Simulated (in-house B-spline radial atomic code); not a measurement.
# Np⁵⁴⁺: binding energies from hole states

Wanted: ΔSCF binding energies of Np⁵⁴⁺.

Program: in-house B-spline radial atomic code version 1. Level of theory: Dirac-Hartree-Fock, average of configuration, Fermi nucleus, basis-set limit. These are calculated values, not measurements, unless marked.

## 1. The system

- element: neptunium (Z = 93)
- charge: +54
- electrons: 39
- configuration: [Kr] 4d3
- Hamiltonian: Dirac-Coulomb
- nucleus: Fermi, rms radius 5.744 fm

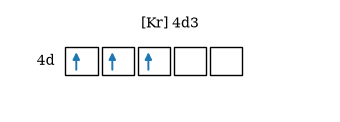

The shells outside the core, filled by Hund's rule for the drawing.

The boxes draw the filling by Hund's rule, which heavy ions in jj coupling don't follow; these runs average over all states of the configuration.

Settings, as recorded:

```ini
Z = 93
electrons = 39.0
configuration = [Kr] 4d3
hamiltonian = dirac
method = hf
spin_polarised = False
nucleus = fermi
rms_radius = 5.743554869145866
mass_number = 237
atomic_mass = 237.04817164
speed_of_light = 137.035999084
```

The reference is known from an earlier run: -26646.193176 hartree in all. Up to eight levels, counted from the top:

```
orbital  occupation  energy (eV)  <r> (bohr)
  3p3/2           4     -7277.95      0.1515
  3d3/2           4     -6715.08      0.1307
  3d5/2           6     -6519.11      0.1359
  4s1/2           2     -3992.87      0.2896
  4p1/2           2     -3819.92      0.2849
  4p3/2           4     -3502.16      0.3106
  4d3/2         1.2     -3261.46      0.2975
  4d5/2         1.8     -3197.66      0.3046
```

## 2. The 3d3/2 hole

In configurations, a minus sign after the shell means j = l − 1/2 and a plus sign j = l + 1/2; the count of electrons follows.

The settings differ from step 1 so:

```diff
@@ -1,4 +1,4 @@
 Z = 93
-electrons = 39.0
-configuration = [Kr] 4d3
+electrons = 38.0
+configuration = 1s2 2s2 2p6 3s2 3p6 3d-3 3d+6 4s2 4p6 4d3
 hamiltonian = dirac
```

Results of the run (chosen fields of its result record, rounded):

```text
status: converged
iterations: 8
energy [hartree]: {"total": -26399.7357883, "kinetic": 32983.4267956, "nuclear": -63911.1382098, "coulomb": 4871.87365476, "exact_exchange": -343.89802887}
breit [hartree]: {"gaunt": 41.85739, "retardation": -4.317556, "frequency_dependence": -1.069566}
qed [hartree]: {"self_energy": 35.55862, "uehling": -9.014933, "wichmann_kroll": 0.4858358}
total_with_corrections [hartree]: -26336.1992312
orbitals [hartree, bohr; first row names the columns]:
  - ["name", "occ", "eps", "<r>"]
  - ["1s1/2", 2.0, -4508.0001, 0.01344]
  - ["2s1/2", 2.0, -945.20064, 0.05552]
  - ["2p1/2", 2.0, -914.92156, 0.044935]
  - ["2p3/2", 4.0, -766.27297, 0.055224]
  - ["3s1/2", 2.0, -322.32876, 0.14243]
  - ["3p1/2", 2.0, -308.7464, 0.13365]
  - ["3p3/2", 4.0, -273.04954, 0.15082]
  - ["3d3/2", 3.0, -252.86086, 0.12984]
  - ["3d5/2", 6.0, -245.63095, 0.135]
  - ["4s1/2", 2.0, -150.39041, 0.28739]
  - ["4p1/2", 2.0, -144.06753, 0.28255]
  - ["4p3/2", 4.0, -132.18273, 0.30784]
  - ["4d3/2", 1.2, -123.40832, 0.29444]
  - ["4d5/2", 1.8, -121.09453, 0.30108]
sum_r [bohr^k]: {"-1": 687.3742, "1": 6.070178, "2": 1.510939}
energy_minus_base [hartree]: 246.457388
energy_minus_base_with_corrections [hartree]: 246.109126
```

Run time: 0.4 s. Hardware: 1 thread, shared host.

energy_minus_base is the energy less that of the reference run.

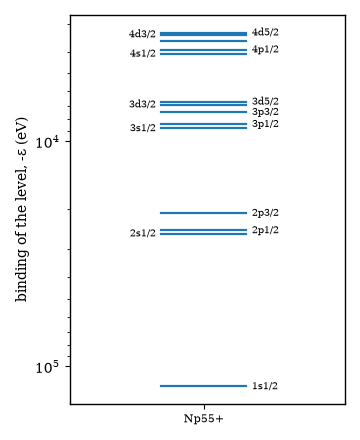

Orbital energies of this run on a logarithmic scale.

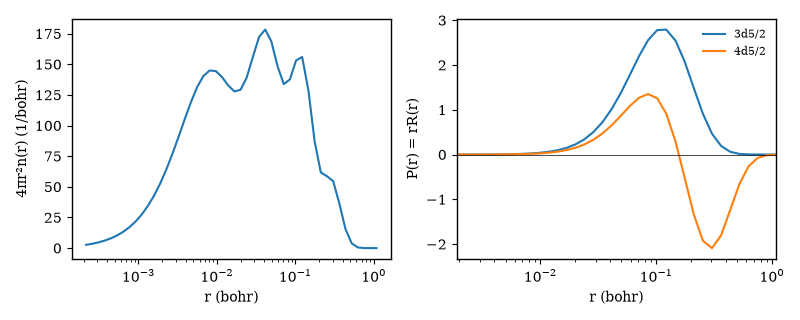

Radial density (left) and the radial functions of 3d5/2, 4d5/2 (right).

Clear maxima of the radial density (full grid of the record): 0.0081, 0.041, 0.12 bohr.

X-ray form factor of the spherical density:

```
sinθ/λ (1/Å)  f (electrons)
           0         38.000
         0.1         37.889
         0.2         37.559
         0.3         37.020
         0.4         36.288
         0.6         34.331
         0.8         31.896
           1         29.215
         1.4         23.936
         1.8         19.614
         2.5         14.717
           4          8.829
           6          5.252
```

## 3. The 3d5/2 hole

The settings differ from step 2 so:

```diff
@@ -2,3 +2,3 @@
 electrons = 38.0
-configuration = 1s2 2s2 2p6 3s2 3p6 3d-3 3d+6 4s2 4p6 4d3
+configuration = 1s2 2s2 2p6 3s2 3p6 3d-4 3d+5 4s2 4p6 4d3
 hamiltonian = dirac
```

From the record:

```text
status: converged
iterations: 8
energy [hartree]: {"total": -26406.9124837, "kinetic": 33005.3561018, "nuclear": -63945.1096895, "coulomb": 4877.03746949, "exact_exchange": -344.196365516}
breit [hartree]: {"gaunt": 41.9715, "retardation": -4.318774, "frequency_dependence": -1.064412}
qed [hartree]: {"self_energy": 35.54045, "uehling": -9.014522, "wichmann_kroll": 0.4858149}
total_with_corrections [hartree]: -26343.2756825
orbitals [hartree, bohr; first row names the columns]:
  - ["name", "occ", "eps", "<r>"]
  - ["1s1/2", 2.0, -4507.6285, 0.01344]
  - ["2s1/2", 2.0, -944.91789, 0.055524]
  - ["2p1/2", 2.0, -914.85261, 0.044956]
  - ["2p3/2", 4.0, -765.82617, 0.055219]
  - ["3s1/2", 2.0, -322.23687, 0.14246]
  - ["3p1/2", 2.0, -309.09891, 0.13363]
  - ["3p3/2", 4.0, -272.77807, 0.15089]
  - ["3d3/2", 4.0, -252.83075, 0.12997]
  - ["3d5/2", 5.0, -245.47962, 0.13501]
  - ["4s1/2", 2.0, -150.36743, 0.28743]
  - ["4p1/2", 2.0, -144.0798, 0.28255]
  - ["4p3/2", 4.0, -132.14474, 0.30791]
  - ["4d3/2", 1.2, -123.47822, 0.29415]
  - ["4d5/2", 1.8, -121.00912, 0.30137]
sum_r [bohr^k]: {"-1": 687.7395, "1": 6.066441, "2": 1.510136}
energy_minus_base [hartree]: 239.280693
energy_minus_base_with_corrections [hartree]: 239.032675
```

It took 0.36 s on 1 thread, shared host.

## 4. The 4s hole

The settings differ from step 3 so:

```diff
@@ -2,3 +2,3 @@
 electrons = 38.0
-configuration = 1s2 2s2 2p6 3s2 3p6 3d-4 3d+5 4s2 4p6 4d3
+configuration = 1s2 2s2 2p6 3s2 3p6 3d10 4s1 4p6 4d3
 hamiltonian = dirac
```

From the record:

```text
status: converged
iterations: 8
energy [hartree]: {"total": -26499.4971424, "kinetic": 33050.0565258, "nuclear": -64159.6001981, "coulomb": 4958.93818744, "exact_exchange": -348.891657525}
breit [hartree]: {"gaunt": 42.08675, "retardation": -4.338635, "frequency_dependence": -1.069294}
qed [hartree]: {"self_energy": 35.35787, "uehling": -8.9655, "wichmann_kroll": 0.4833143}
total_with_corrections [hartree]: -26435.9060481
orbitals [hartree, bohr; first row names the columns]:
  - ["name", "occ", "eps", "<r>"]
  - ["1s1/2", 2.0, -4504.568, 0.01344]
  - ["2s1/2", 2.0, -941.58124, 0.055546]
  - ["2p1/2", 2.0, -911.49296, 0.044961]
  - ["2p3/2", 4.0, -762.65202, 0.055251]
  - ["3s1/2", 2.0, -320.11383, 0.14296]
  - ["3p1/2", 2.0, -306.82749, 0.13404]
  - ["3p3/2", 4.0, -270.99562, 0.15135]
  - ["3d3/2", 4.0, -250.41771, 0.13055]
  - ["3d5/2", 6.0, -243.19368, 0.13567]
  - ["4s1/2", 1.0, -149.75939, 0.28839]
  - ["4p1/2", 2.0, -143.07949, 0.28385]
  - ["4p3/2", 4.0, -131.29078, 0.30943]
  - ["4d3/2", 1.2, -122.68583, 0.29586]
  - ["4d5/2", 1.8, -120.30865, 0.30287]
sum_r [bohr^k]: {"-1": 690.0449, "1": 5.938534, "2": 1.451185}
energy_minus_base [hartree]: 146.696034
energy_minus_base_with_corrections [hartree]: 146.402309
```

Run time: 0.36 s. Hardware: 1 thread, shared host.

## 5. The 4p1/2 hole

The settings differ from step 4 so:

```diff
@@ -2,3 +2,3 @@
 electrons = 38.0
-configuration = 1s2 2s2 2p6 3s2 3p6 3d10 4s1 4p6 4d3
+configuration = 1s2 2s2 2p6 3s2 3p6 3d10 4s2 4p-1 4p+4 4d3
 hamiltonian = dirac
```

From the record:

```text
status: converged
iterations: 8
energy [hartree]: {"total": -26505.8582084, "kinetic": 33059.2274583, "nuclear": -64171.6818215, "coulomb": 4956.20211109, "exact_exchange": -349.605956312}
breit [hartree]: {"gaunt": 41.98492, "retardation": -4.328779, "frequency_dependence": -1.072315}
qed [hartree]: {"self_energy": 35.50699, "uehling": -9.002861, "wichmann_kroll": 0.4850985}
total_with_corrections [hartree]: -26442.2483197
orbitals [hartree, bohr; first row names the columns]:
  - ["name", "occ", "eps", "<r>"]
  - ["1s1/2", 2.0, -4504.8583, 0.013439]
  - ["2s1/2", 2.0, -941.77094, 0.055536]
  - ["2p1/2", 2.0, -911.53822, 0.044966]
  - ["2p3/2", 4.0, -762.79111, 0.055247]
  - ["3s1/2", 2.0, -320.27327, 0.1428]
  - ["3p1/2", 2.0, -306.77154, 0.13418]
  - ["3p3/2", 4.0, -271.07552, 0.15134]
  - ["3d3/2", 4.0, -250.4494, 0.13053]
  - ["3d5/2", 6.0, -243.2602, 0.13566]
  - ["4s1/2", 2.0, -149.43477, 0.28861]
  - ["4p1/2", 1.0, -143.44883, 0.2836]
  - ["4p3/2", 4.0, -131.48978, 0.30923]
  - ["4d3/2", 1.2, -122.52775, 0.29594]
  - ["4d5/2", 1.8, -120.38967, 0.30278]
sum_r [bohr^k]: {"-1": 690.1756, "1": 5.942159, "2": 1.452855}
energy_minus_base [hartree]: 140.334968
energy_minus_base_with_corrections [hartree]: 140.060038
```

It took 0.36 s on 1 thread, shared host.

## 6. The 4p3/2 hole

The settings differ from step 5 so:

```diff
@@ -2,3 +2,3 @@
 electrons = 38.0
-configuration = 1s2 2s2 2p6 3s2 3p6 3d10 4s2 4p-1 4p+4 4d3
+configuration = 1s2 2s2 2p6 3s2 3p6 3d10 4s2 4p-2 4p+3 4d3
 hamiltonian = dirac
```

From the record:

```text
status: converged
iterations: 8
energy [hartree]: {"total": -26517.5261522, "kinetic": 33103.6159851, "nuclear": -64236.5208353, "coulomb": 4965.44484789, "exact_exchange": -350.066149981}
breit [hartree]: {"gaunt": 42.08908, "retardation": -4.328185, "frequency_dependence": -1.049999}
qed [hartree]: {"self_energy": 35.50839, "uehling": -9.010766, "wichmann_kroll": 0.4855919}
total_with_corrections [hartree]: -26453.7953414
orbitals [hartree, bohr; first row names the columns]:
  - ["name", "occ", "eps", "<r>"]
  - ["1s1/2", 2.0, -4504.3296, 0.01344]
  - ["2s1/2", 2.0, -941.45695, 0.055539]
  - ["2p1/2", 2.0, -911.32471, 0.04496]
  - ["2p3/2", 4.0, -762.43788, 0.055256]
  - ["3s1/2", 2.0, -320.02595, 0.14284]
  - ["3p1/2", 2.0, -306.66969, 0.13404]
  - ["3p3/2", 4.0, -270.78198, 0.15156]
  - ["3d3/2", 4.0, -250.2414, 0.13057]
  - ["3d5/2", 6.0, -243.00246, 0.13569]
  - ["4s1/2", 2.0, -149.32371, 0.28862]
  - ["4p1/2", 2.0, -143.16625, 0.2839]
  - ["4p3/2", 3.0, -131.42651, 0.30919]
  - ["4d3/2", 1.2, -122.62841, 0.29598]
  - ["4d5/2", 1.8, -120.14464, 0.303]
sum_r [bohr^k]: {"-1": 690.8729, "1": 5.918502, "2": 1.437041}
energy_minus_base [hartree]: 128.667024
energy_minus_base_with_corrections [hartree]: 128.513016
```

Wall time 0.36 s (1 thread, shared host).

## 7. The 4d hole

The settings differ from step 6 so:

```diff
@@ -2,3 +2,3 @@
 electrons = 38.0
-configuration = 1s2 2s2 2p6 3s2 3p6 3d10 4s2 4p-2 4p+3 4d3
+configuration = 1s2 2s2 2p6 3s2 3p6 3d10 4s2 4p6 4d2
 hamiltonian = dirac
```

From the record:

```text
status: converged
iterations: 8
energy [hartree]: {"total": -26527.7821186, "kinetic": 33118.0286456, "nuclear": -64258.1168119, "coulomb": 4965.00865472, "exact_exchange": -352.70260697}
breit [hartree]: {"gaunt": 42.16734, "retardation": -4.342764, "frequency_dependence": -1.066229}
qed [hartree]: {"self_energy": 35.53297, "uehling": -9.010882, "wichmann_kroll": 0.4856187}
total_with_corrections [hartree]: -26463.9792962
orbitals [hartree, bohr; first row names the columns]:
  - ["name", "occ", "eps", "<r>"]
  - ["1s1/2", 2.0, -4504.1861, 0.01344]
  - ["2s1/2", 2.0, -941.55651, 0.055541]
  - ["2p1/2", 2.0, -911.35926, 0.044964]
  - ["2p3/2", 4.0, -762.55798, 0.055253]
  - ["3s1/2", 2.0, -320.14967, 0.14281]
  - ["3p1/2", 2.0, -306.76561, 0.13403]
  - ["3p3/2", 4.0, -270.93271, 0.15135]
  - ["3d3/2", 4.0, -250.32791, 0.13055]
  - ["3d5/2", 6.0, -243.10378, 0.13568]
  - ["4s1/2", 2.0, -149.54334, 0.28859]
  - ["4p1/2", 2.0, -143.17308, 0.28388]
  - ["4p3/2", 4.0, -131.38998, 0.30933]
  - ["4d3/2", 0.8, -122.69896, 0.2959]
  - ["4d5/2", 1.2, -120.32742, 0.3029]
sum_r [bohr^k]: {"-1": 691.1051, "1": 5.926703, "2": 1.441791}
energy_minus_base [hartree]: 118.411058
energy_minus_base_with_corrections [hartree]: 118.329061
```

Wall time 0.34 s (1 thread, shared host).

## 8. Binding energies

| hole | ΔSCF (eV) | with Breit, QED, recoil (eV) | −ε of the parent (eV) | −ε less ΔSCF (eV) |
| --- | --- | --- | --- | --- |
| 3d3/2 | 6706.45 | 6696.97 | 6715.08 | 8.63 |
| 3d5/2 | 6511.16 | 6504.41 | 6519.11 | 7.96 |
| 4s | 3991.80 | 3983.81 | 3992.87 | 1.07 |
| 4p1/2 | 3818.71 | 3811.23 | 3819.92 | 1.21 |
| 4p3/2 | 3501.21 | 3497.02 | 3502.16 | 0.95 |
| 4d | 3222.13 | 3219.90 | - | - |

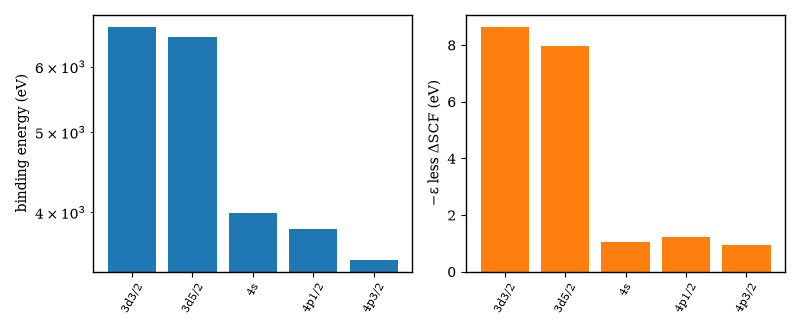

Binding energies (left) and their distance from the parent's orbital energies (right).

What this shows: Relaxation of the remaining electrons brings each binding energy under −ε, by 8.6 eV for 3d3/2 and 0.95 eV for 4p3/2. The spin-orbit splitting of the 3d hole is 192.56 eV with those corrections. Two partly filled shells share a symmetry and can mix in the average, which may lower the energy, in these hole states: 3d3/2; 3d5/2. A dash stands where an open shell is averaged over j, so that no single parent level belongs to the hole. Values are for the free ion, measured from the vacuum level.
